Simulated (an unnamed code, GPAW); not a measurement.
## Accuracy in the optics of Al2SeS (model structure)

Aim: to see which settings the spectrum of Al2SeS (model structure) depends on. The structure is a model built here, which may or may not match a known phase. The cell is first relaxed with the unnamed code.

Method: DFT, revPBE, plane-wave PAW (GPAW data sets), scalar-relativistic, RPA, optical limit, in GPAW 26.7.0.

## (1) Starting point

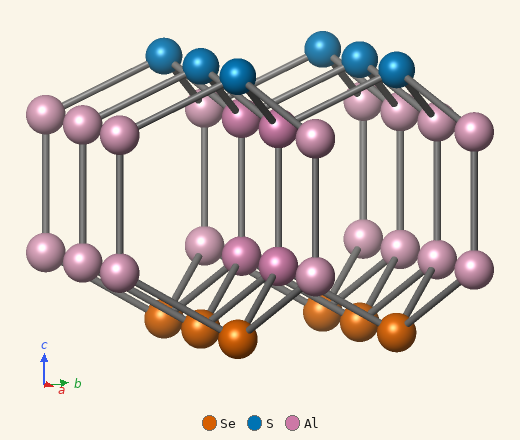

The cell as given, from the side, with the c axis up (selenium orange, sulfur blue, aluminium pink). 2×1×1 cells are drawn. Some periodic images of atoms are drawn too.

The cell holds 4 atoms: 1 Se, 1 S and 2 Al. Its edges and angles: a = 3.713 Å, b = 3.713 Å, c = 33.190 Å, α = 90.0°, β = 90.0°, γ = 120.0°. All Ga replaced by Al in a single layer of Ga2SeS. Vacuum lies along c. The height across the vacuum is the one that the program set for its solve, not the one typed.

## (2) Relaxation

The structure was built or cut out here, so it is relaxed before any spectrum is computed.

This step: DFT, revPBE, plane-wave PAW, default files, scalar-relativistic, relaxation (unnamed code).

The input, input.yaml:

```yaml
crystal:
  lattice:
    - [3.7128898814, 0.0, 0.0]
    - [-1.8564449407, 3.2154569588, 0.0]
    - [0.0, 0.0, 20.71316188]
  atoms:
    - { symbol: Se, position: [0.0, 0.0, 0.3866645] }
    - { symbol: S, position: [0.0, 0.0, 0.6133355] }
    - { symbol: Al, position: [0.6666666667, 0.3333333333, 0.56370333] }
    - { symbol: Al, position: [0.6666666667, 0.3333333333, 0.44477036] }
  periodic: [true, true, false]
kpoints:
  mp_grid: { grid: [7, 7, 1] }
scf:
  occupations: { method: fermi_dirac, width: 0.05 }
hamiltonian:
  xc: revpbe
output:
  forces: true
  stress: true
  write_density: true
  write_potential: true
  elf: true
  volumetric_format: npy
relax:
  f_tol: 0.02
  max_steps: 50
  cell: {}
```

Run with:

```bash
$ dft run input.yaml --threads 1 --pin off --max-ram 4096MiB --backend cpu --events-out ev --progress --plain --runs-dir out
```

Numbers of over 12 decimals in the logs are rounded to 6 here.

The log of the run:

```text
[...]
cell:  # Å, volume = 394.9142 Å³
    - [3.706649, 0.0, 0]
    - [-1.853325, 3.210052, 0]
    - [0, 0, 33.190146]
  atoms:
    - { symbol: Se, position: [2.312964634420331e-17, 4.6259292714256025e-18, 0.239171] }
    - { symbol: S, position: [2.312964634420331e-17, 4.6259292714256025e-18, 0.384686] }
    - { symbol: Al, position: [0.666667, 0.333333, 0.354010] }
    - { symbol: Al, position: [0.666667, 0.333333, 0.275572] }
[key lines of the parts left out:]
SCF converged after 7 iterations
Free energy (F): -7460.423369 eV
Fermi energy:    -4.838651 eV
P = ½ c Tr σ = 0.0033 N/m
```

Elapsed: 29 s, on 1 thread of Arm Neoverse V2, shared host; peak memory 0.48 GiB.

With the open boundary the program solves in a cell lengthened to 33.2 Å along the normal; volumes below are of that cell.

Step by step:

| step | energy less that of the first step (eV) | largest force component (eV/Å) | volume (Å³) |
| --- | --- | --- | --- |
| 1 | 0.0000 | 1.0555 | 396.25 |
| 2 | -0.0642 | 0.0267 | 396.21 |
| 3 | -0.0644 | 0.0075 | 395.51 |
| 4 | -0.0644 | 0.0038 | 394.91 |
| 5* | -0.0644 | 0.0038 | 394.91 |

Relaxation steps marked * repeat the geometry before them on a plane-wave basis chosen anew for their cell, so energy and pressure can jump there.

The run keeps the 6 symmetry operations that it works with, so distortions that break them were not tested.

| cell as run | before | after | change |
| --- | --- | --- | --- |
| a (Å) | 3.713 | 3.707 | -0.2 % |
| b (Å) | 3.713 | 3.707 | -0.2 % |

The atoms that moved most (Å, along periodic axes as changes of fractional coordinates times the final cell, across vacuum about the mean position):

| atom | dx | dy | dz | length |
| --- | --- | --- | --- | --- |
| Al3 | 0.000 | 0.000 | 0.074 | 0.074 |
| Se1 | 0.000 | 0.000 | -0.071 | 0.071 |
| Al4 | 0.000 | 0.000 | -0.066 | 0.066 |
| S2 | 0.000 | 0.000 | 0.064 | 0.064 |

The relaxed structure:

```xyz
4
Lattice="3.7066 0.0000 0.0000 -1.8533 3.2101 0.0000 0.0000 0.0000 33.1901" Properties=species:S:1:pos:R:3
Se    0.0000    0.0000    7.9381
S     0.0000    0.0000   12.7678
Al    1.8533    1.0700   11.7496
Al    1.8533    1.0700    9.1463
```

The relaxation ends with a largest force component of 0.0038 eV/Å.

## (3) Ground state

The self-consistent density comes first; it also tells whether there is a gap, which decides the occupations and the need for a Drude term.

This step: DFT, revPBE, plane-wave PAW (GPAW data sets), scalar-relativistic, ground state (GPAW 26.7.0).

The cell differs from the one that the last finished run ended in (c 33.190 → 20.713 Å).

The input, gs.py:

```python
from ase import Atoms
from ase.dft.bandgap import bandgap
from gpaw import GPAW, PW, FermiDirac

atoms = Atoms(['Se', 'S', 'Al', 'Al'],
              cell=[[3.706649019716, 0.000000000029, 0.000000000000],
                    [-1.853324509883, 3.210052213972, 0.000000000000],
                    [0.000000000000, 0.000000000000, 20.713161880000]],
              scaled_positions=[[0.000000000000, 0.000000000000, 0.383415299900],
                                [0.000000000000, 0.000000000000, 0.616584700100],
                                [0.666666666667, 0.333333333333, 0.567429859100],
                                [0.666666666667, 0.333333333333, 0.441743042900]],
              pbc=[True, True, False])
atoms.calc = GPAW(mode=PW(450), xc='revPBE', kpts={'size': (7, 7, 1), 'gamma': True},
                  occupations=FermiDirac(0.05), maxiter=150, txt='gs.txt')
print('energy (eV)', atoms.get_potential_energy())
print('Fermi level (eV)', atoms.calc.get_fermi_level())
print('valence electrons', atoms.calc.get_number_of_electrons())
print('gap (eV)', bandgap(atoms.calc, output=None)[0])
print('direct gap (eV)', bandgap(atoms.calc, direct=True, output=None)[0])
atoms.calc.write('gs.gpw')
```

Run with:

```bash
$ OMP_NUM_THREADS=1 python gs.py
```

The log of the run:

```text
__  _  _
 | _ |_)|_||  |
 |__||  | ||/\| - 26.7.0

Versions:
  Python: 3.12.14
  ASE:    3.29.0
  Numpy:  2.5.5
  Scipy:  1.18.1
  Libxc:  7.0.0

Input parameters:
  mode=PW(ecut=450.000000),
  kpts=MonkhorstPack(size=(7, 7, 1), gamma=True),
  maxiter=150,
  occupations=Occupations(name='fermi-dirac', width=0.05, fixmagmom=False),
  xc=XC(name='revPBE')

Diagonalizing LCAO Hamiltonian
Converting LCAO to pw mode

[...]
|         13 |         3.085 |     0.000 |
|         14 |         3.155 |     0.000 |

Gap: 2.138 eV
Transition (v -> c):
  (s=0, k=2, n=8, [0.29, -0.14, 0.00]) -> (s=0, k=5, n=9, [0.43, 0.00, 0.00])
Direct/indirect transitions are different
Direct gap: 2.814 eV
Transition at: (s=0, k=5, n=8, [0.43, 0.00, 0.00])
vacuum-level: 3.631  # V

--- standard output ---
energy (eV) -17.270503
Fermi level (eV) -1.213208
valence electrons 18.0
gap (eV) 2.137539
direct gap (eV) 2.814053
[key lines of the parts left out:]
Converged in 11 steps
Free energy:     -17.270503
dipole moment: (-9.630577, -23.902610, -0.007207)  # |e|*Ang
```

Numbers from this step:

| Property | Result |
| --- | --- |
| energy | -17.27 eV |
| Fermi energy | -1.213 eV |
| gap on the k-mesh | 2.138 eV |
| direct gap on the mesh | 2.814 eV |
| electrons | 18 |

There is a gap, 2.14 eV on this mesh (points off the mesh can give less), so no carriers' term is needed.

## (4) Bands for the response

At the fixed density, many empty bands are solved on the mesh of the response, since the spectrum sums over them.

This step: DFT, revPBE, plane-wave PAW (GPAW data sets), scalar-relativistic, bands at fixed density (GPAW 26.7.0).

The input, nscf.py:

```python
from ase.dft.bandgap import bandgap
from gpaw import GPAW, FermiDirac

calc = GPAW('gs.gpw').fixed_density(kpts={'size': (24, 24, 1), 'gamma': True}, nbands=59, convergence={'bands': 53},
                                    occupations=FermiDirac(0.001), txt='nscf.txt')
print('gap (eV)', bandgap(calc, output=None)[0])
print('direct gap (eV)', bandgap(calc, direct=True, output=None)[0])
print('top band over the Fermi level (eV)', min(calc.get_eigenvalues(kpt=k)[52] for k in range(len(calc.get_ibz_k_points()))) - calc.get_fermi_level())
calc.write('full.gpw', mode='all')
```

Run with:

```bash
$ OMP_NUM_THREADS=1 python nscf.py
```

The log of the run:

```text
Diagonalizing LCAO Hamiltonian
Converting LCAO to pw mode
convergence criteria:
- Maximum integral of absolute [eigenst]ate change: 4e-08 eV^2 / valence electron
maximum number of iterations: 150

SCF iterations
|iter     |      energy | eigst |  dens |
|iter:   1||             | +3.70 |       |
|iter:   2||             | +2.34 |       |
|iter:   3||             | +1.32 |       |
[...]
|iter:  13||             | -6.61 |       |
|iter:  14||             | -7.06 |       |
|iter:  15||             | -7.42c|       |
SCF steps: 15
  __  _  _
 | _ |_)|_||  |
 |__||  | ||/\| - 26.7.0

Versions:
  Python: 3.12.14
  ASE:    3.29.0
  Numpy:  2.5.5
  Scipy:  1.18.1
  Libxc:  7.0.0

Input parameters:
  mode=PW(ecut=450.000000),
  convergence={'bands': 53},
  gpts=array([ 20,  20, 105]),
  kpts=MonkhorstPack(size=(24, 24, 1), gamma=True),
  maxiter=150,
  nbands=59,
  occupations=Occupations(name='fermi-dirac', width=0.001, fixmagmom=False),
  parallel={},
  xc=XC(name='revPBE')

--- standard output ---
gap (eV) 2.057766
direct gap (eV) 2.711582
top band over the Fermi level (eV) 17.613506
```

This step gave:

| Item | Value |
| --- | --- |
| gap on the k-mesh | 2.058 eV |
| direct gap on the mesh | 2.712 eV |

## (5) Dielectric function, RPA

Local fields let the induced charge screen the field inside the cell, which as a rule lowers ε, most along directions where the density is uneven.

This step: DFT, revPBE, plane-wave PAW (GPAW data sets), scalar-relativistic, RPA, optical limit (GPAW 26.7.0).

The input, df.py:

```python
from gpaw.response.df import DielectricFunction

df = DielectricFunction('full.gpw', frequencies={'type': 'nonlinear', 'domega0': 0.03, 'omega2': 8},
                        ecut=80,
                        eta=0.1,
                        nbands=53,
                        truncation='2D',
                        txt='df.txt')
for direction in ['x', 'z']:
    df.get_polarizability(xc='RPA', direction=direction, filename=f'df_{direction}.csv')
```

Run with:

```bash
$ OMP_NUM_THREADS=1 python df.py
```

The log of the run:

```text
Using integrator: PointIntegrator
NonLinearFrequencyDescriptor(from 0.000 to 33.197 eV, 408 points)
Nonperiodic BCs:  [False False  True]
Using integrator: PointIntegrator
NonLinearFrequencyDescriptor(from 0.000 to 33.197 eV, 408 points)
Nonperiodic BCs:  [False False  True]

Calculating chi0 body with:
    Ground state adapter containing:
    Number of spins: 1
    Number of kpoints: 576
    Number of irreducible kpoints: 61
    Number of completely occupied states: 9
    Number of partially occupied states: 9

    Linear response parametrization:
    q_c: [0.0, 0.0, 0.0]
[...]
Calculating chi0 optical extensions with:
    Ground state adapter containing:
    Number of spins: 1
    Number of kpoints: 576
    Number of irreducible kpoints: 61
    Number of completely occupied states: 9
    Number of partially occupied states: 9

    Linear response parametrization:
    Number of frequency points: 408
    Planewave cutoff: 80.0
    Number of bands: 53
    Number of planewaves: 409
    Broadening (eta): 0.1
Integrating chi0 head and wings.

Symmetries of q_c:
    Direct symmetries (Uq -> q): 6
    Indirect symmetries (TUq -> q): 6
In total 12 allowed symmetries.

61 groups of equivalent kpoints. 89.409722% reduction.

Integral kind: spectral function wings
```

Read-outs, printed or worked out from the files:

- static polarisability along x: 3.182 Å
- strongest absorbance peak: 6.166 eV
- peak absorbance: 21.23 %

The absorbance of the free sheet, E ∥ x has structure finer than the step of the table below, so its rows give means over 1 eV, whole bins alone (the curve runs from 0 to 17.6 eV). Peaks (eV: height): 3.2: 8.43, 5.1: 20.3, 6.2: 21.2.

Values under the direct gap are tails of Lorentzian lines. Table of absorbance of the free sheet, E ∥ x by photon energy; means over each step:

| photon energy (eV) | absorbance of the free sheet, E ∥ x (%) |
| --- | --- |
| 1 | 0.0220 |
| 2 | 0.173 |
| 3 | 4.16 |
| 4 | 4.41 |
| 5 | 15.6 |
| 6 | 18.7 |
| 7 | 14.9 |
| 8 | 11.6 |
| 9 | 8.40 |
| 10 | 7.67 |
| 11 | 5.95 |
| 12 | 4.59 |
| 13 | 3.71 |
| 14 | 3.60 |
| 15 | 2.99 |
| 16 | 2.50 |
| 17 | 2.48 |

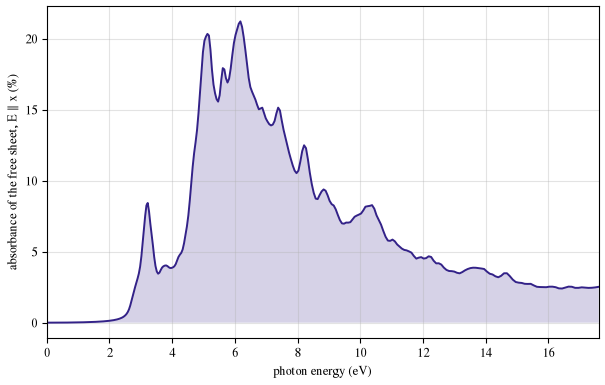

Absorbance of the free sheet, E ∥ x against photon energy.

## (6) Scissors of 1 eV

The gap is opened by hand; the transitions move up and the static response falls.

df.py: that of step 5 with these lines changed.

```diff
@@ -7,4 +7,5 @@
                         truncation='2D',
+                        eshift=1,
                         txt='df.txt')
-for direction in ['x', 'z']:
+for direction in ['x']:
     df.get_polarizability(xc='RPA', direction=direction, filename=f'df_{direction}.csv')
```

Run with:

```bash
$ OMP_NUM_THREADS=1 python df.py
```

The log of the run:

```text
Using integrator: PointIntegrator
NonLinearFrequencyDescriptor(from 0.000 to 33.197 eV, 408 points)
Nonperiodic BCs:  [False False  True]
Using integrator: PointIntegrator
NonLinearFrequencyDescriptor(from 0.000 to 33.197 eV, 408 points)
Nonperiodic BCs:  [False False  True]

Calculating chi0 body with:
    Ground state adapter containing:
    Number of spins: 1
    Number of kpoints: 576
    Number of irreducible kpoints: 61
    Number of completely occupied states: 9
    Number of partially occupied states: 9

    Linear response parametrization:
    q_c: [0.0, 0.0, 0.0]
[...]
Calculating chi0 optical extensions with:
    Ground state adapter containing:
    Number of spins: 1
    Number of kpoints: 576
    Number of irreducible kpoints: 61
    Number of completely occupied states: 9
    Number of partially occupied states: 9

    Linear response parametrization:
    Number of frequency points: 408
    Planewave cutoff: 80.0
    Number of bands: 53
    Number of planewaves: 409
    Broadening (eta): 0.1
Integrating chi0 head and wings.

Symmetries of q_c:
    Direct symmetries (Uq -> q): 6
    Indirect symmetries (TUq -> q): 6
In total 12 allowed symmetries.

61 groups of equivalent kpoints. 89.409722% reduction.

Integral kind: spectral function wings
```

Numbers from this step:

| Property | Result |
| --- | --- |
| static polarisability along x | 2.711 Å |
| strongest absorbance peak | 7.165 eV |
| peak absorbance | 23.91 % |

The absorbance of the free sheet has structure finer than the step of the table below, so its rows give means over 1 eV, whole bins alone (the curve runs from 0 to 17.6 eV). Peaks (eV: height): base run 3.2: 8.43, 5.1: 20.3, 6.2: 21.2; scissors of 1 eV 4.2: 10.8, 6.1: 23.3, 7.2: 23.9.

The runs together. The absorbance of the free sheet by photon energy; means over each step:

| photon energy (eV) | base run (%) | scissors of 1 eV (%) |
| --- | --- | --- |
| 1 | 0.0220 | 0.0108 |
| 2 | 0.173 | 0.0536 |
| 3 | 4.16 | 0.267 |
| 4 | 4.41 | 5.44 |
| 5 | 15.6 | 5.49 |
| 6 | 18.7 | 18.1 |
| 7 | 14.9 | 21.2 |
| 8 | 11.6 | 16.7 |
| 9 | 8.40 | 13.0 |
| 10 | 7.67 | 9.38 |
| 11 | 5.95 | 8.50 |
| 12 | 4.59 | 6.59 |
| 13 | 3.71 | 5.06 |
| 14 | 3.60 | 4.07 |
| 15 | 2.99 | 3.93 |
| 16 | 2.50 | 3.26 |
| 17 | 2.48 | 2.72 |

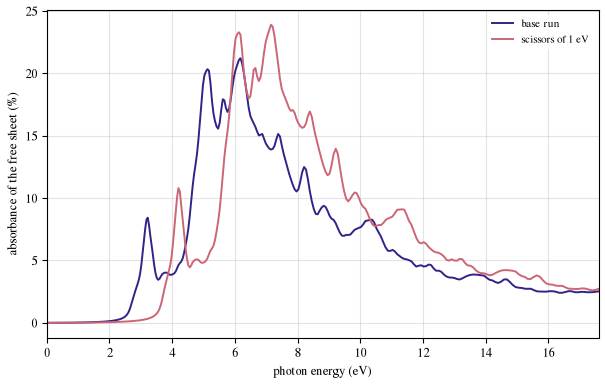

Absorbance of the free sheet against photon energy.

The static polarisability goes from 3.18 to 2.71 Å and the strongest peak goes from 6.17 to 7.16 eV.

## (7) Fewer bands

Transitions reach only as high as the empty bands summed, and the bands left out also lower the static response.

df.py: that of step 6 with these lines changed.

```diff
@@ -5,5 +5,4 @@
                         eta=0.1,
-                        nbands=53,
+                        nbands=23,
                         truncation='2D',
-                        eshift=1,
                         txt='df.txt')
```

Run with:

```bash
$ OMP_NUM_THREADS=1 python df.py
```

The log of the run:

```text
Using integrator: PointIntegrator
NonLinearFrequencyDescriptor(from 0.000 to 23.593 eV, 355 points)
Nonperiodic BCs:  [False False  True]
Using integrator: PointIntegrator
NonLinearFrequencyDescriptor(from 0.000 to 23.593 eV, 355 points)
Nonperiodic BCs:  [False False  True]

Calculating chi0 body with:
    Ground state adapter containing:
    Number of spins: 1
    Number of kpoints: 576
    Number of irreducible kpoints: 61
    Number of completely occupied states: 9
    Number of partially occupied states: 9

    Linear response parametrization:
    q_c: [0.0, 0.0, 0.0]
[...]
Calculating chi0 optical extensions with:
    Ground state adapter containing:
    Number of spins: 1
    Number of kpoints: 576
    Number of irreducible kpoints: 61
    Number of completely occupied states: 9
    Number of partially occupied states: 9

    Linear response parametrization:
    Number of frequency points: 355
    Planewave cutoff: 80.0
    Number of bands: 23
    Number of planewaves: 409
    Broadening (eta): 0.1
Integrating chi0 head and wings.

Symmetries of q_c:
    Direct symmetries (Uq -> q): 6
    Indirect symmetries (TUq -> q): 6
In total 12 allowed symmetries.

61 groups of equivalent kpoints. 89.409722% reduction.

Integral kind: spectral function wings
```

This step gave:

* static polarisability along x: 3.145 Å
* strongest absorbance peak: 5.133 eV
* peak absorbance: 20.06 %

The runs together. Absorbance of the free sheet against photon energy; read off at these points:

| photon energy (eV) | base run (%) | fewer bands (%) |
| --- | --- | --- |
| 0.0 | 0 | 0 |
| 1.0 | 0.0190 | 0.0187 |
| 2.0 | 0.134 | 0.131 |
| 3.0 | 4.35 | 4.12 |
| 3.2 | 8.34 | 8.06 |
| 4.0 | 3.87 | 3.84 |
| 5.0 | 19.4 | 19.0 |
| 5.1 | 20.2 | 19.9 |
| 6.0 | 20.0 | - |
| 6.2 | 21.0 | - |
| 7.0 | 14.3 | - |
| 8.0 | 10.6 | - |
| 8.2 | 12.4 | - |
| 9.0 | 8.72 | - |
| 10.0 | 7.66 | - |
| 11.0 | 5.82 | - |
| 12.0 | 4.54 | - |
| 13.0 | 3.60 | - |
| 14.0 | 3.68 | - |
| 15.0 | 2.84 | - |
| 16.0 | 2.52 | - |
| 17.0 | 2.47 | - |

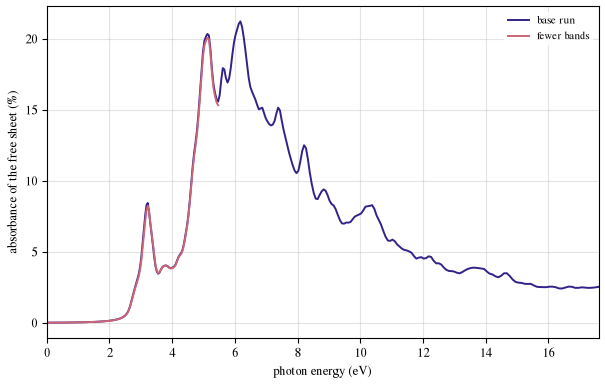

Absorbance of the free sheet, plotted against photon energy.

The static polarisability goes from 3.18 to 3.15 Å.

[end of part 1 of 2]

[Machine, clock and banner lines and Python warnings are left out of the logs.]

[Logs are printed without paths, hosts, clocks, repeated set-up lines and the standing remarks that a program may print on its own settings, such as how far it seeks lower states.]

[Hosts, paths, dates, database ids (printed as entryN), source tags and the programs' standing remarks are cut or masked in the printed files.]
